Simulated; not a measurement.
# Which axis? Three views of SbBr₃

SbBr₃, orthorhombic, space group Pnma (No. 62), a = 8.445 Å, b = 9.195 Å and c = 6.783 Å. Cell and atoms were relaxed with PBEsol.

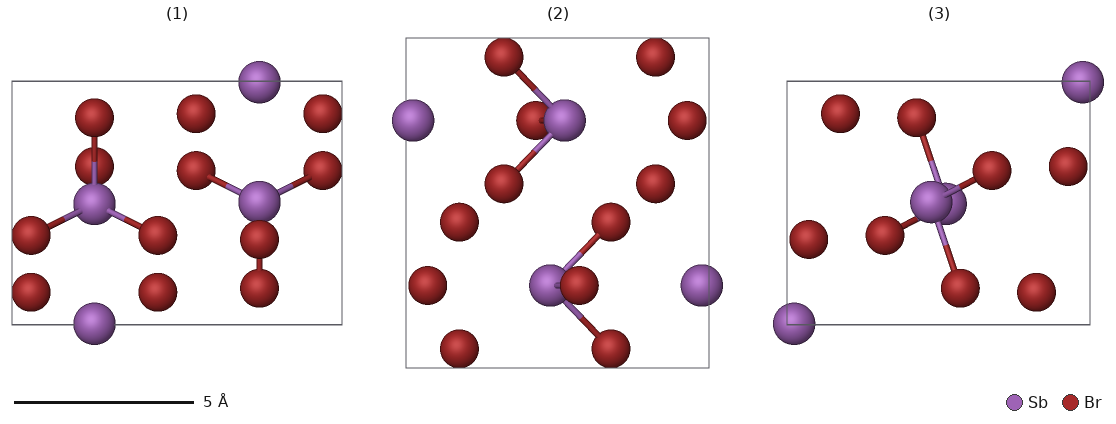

## Questions

1. Panel (1) looks down which axis?
2. Panel (2) looks down which axis?
3. Panel (3) looks down which axis?

## Answers

1. Down a: its outline is spanned by b and c (9.20 by 6.78 Å), which the scale bar confirms.
2. Down c: its outline is spanned by a and b (8.44 by 9.20 Å), which the scale bar confirms.
3. Down b: its outline is spanned by a and c (8.44 by 6.78 Å), which the scale bar confirms.

The structure is taken as given: this run doesn't tell whether it is the form that the compound takes at room conditions.

The run (cell relaxation, PBEsol, SbBr3, 16 atoms, k-mesh 3×3×4, cutoff 420 eV) took 97 s on 4 threads of Arm Neoverse V1, shared host.
